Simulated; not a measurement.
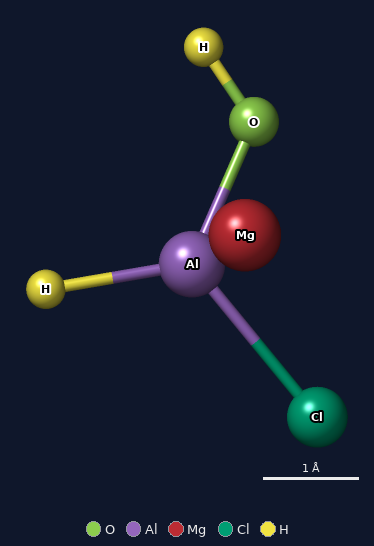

*The input geometry (ball-and-stick view, seen at an oblique angle). Sticks mark near contacts.*

Bond lengths as drawn: Al–Cl 2.10 Å, Al–H 1.58 Å, Al–O 1.70 Å and H–O 0.96 Å.

Single-point calculation, with input and output: AlMgH₂ClO

- system: AlMgH₂ClO
- method: RKS PBE-D4/def2-TZVPP

The geometry comes from this level: PBE0-D4/def2-TZVP.

### Input file
```yaml
crystal:
  periodic: [false, false, false]
  atoms:
    - {symbol: O, position_ang: [-1.288370, 1.212217, -0.128779]}
    - {symbol: Al, position_ang: [0.011427, 1.016300, 0.944644]}
    - {symbol: Mg, position_ang: [1.251209, -1.548931, -0.617562]}
    - {symbol: Cl, position_ang: [-0.397504, -0.150029, 2.648284]}
    - {symbol: H, position_ang: [-1.229811, 1.777661, -0.897573]}
    - {symbol: H, position_ang: [1.297520, 1.926544, 0.911451]}
basis:
  gaussian: {orbitals: def2-TZVPP}
hamiltonian: {xc: pbe, dispersion: d4}
```

Launch command:
```bash
dft run in.yaml --threads 2 --pin off --events-out ev --progress --plain --max-ram 4352MiB
```

### Output
```
Functional definition: PBE
  name "PBE"
  cite "Perdew, Burke & Ernzerhof, Phys. Rev. Lett. 77, 3865 (1996) doi:10.1103/PhysRevLett.77.3865"
  parent pbe
  parameter kappa = 0.804
  parameter beta = 0.06672455060314922
  exchange = pbe_x(kappa = kappa, mu = beta*pi^2/3)
  correlation = pbe_c(beta = beta)
1120 factors; their error is unknown
mean field evaluation 1: about -26623.5983 eV, gradient 7.2e1 eV
mean field evaluation 2: about -26427.8699 eV, gradient 1.9e2 eV
mean field evaluation 4: about -26632.9286 eV, gradient 2.0e1 eV
mean field evaluation 8: about -26633.8790 eV, gradient 2.7e-1 eV
mean field evaluation 16: about -26633.8636 eV, gradient 1.5e-4 eV
mean field -26633.86362465 eV, -978.7764351246 hartree, gradient 6.7e-5 eV, S^2 0.000000; 0 other end points of the search recorded, 0 dependent functions left out
reference -26633.86367366 eV, -978.7764369256 hartree; 26, 26 occupied and 149, 149 virtual orbitals, 1120 factors
Total energy: -26634.03952253 eV, -978.7828992525 hartree
```

### Results in brief

```json
{"quantity": "outcome", "value": "converged"}
{"quantity": "total energy", "value": "−26634.0395 eV"}
{"quantity": "mean-field energy", "value": "−26633.8637 eV"}
{"quantity": "dispersion energy", "value": "−0.1758 eV"}
{"quantity": "SCF solution under orbital rotations", "value": "stable"}
{"quantity": "hardware", "value": "2 threads of Arm Neoverse V2, 23 GiB of memory available, shared host"}
{"quantity": "wall time", "value": "1.6 s (CPU time 3.1 s)"}
{"quantity": "peak memory", "value": "0.21 GiB"}
```
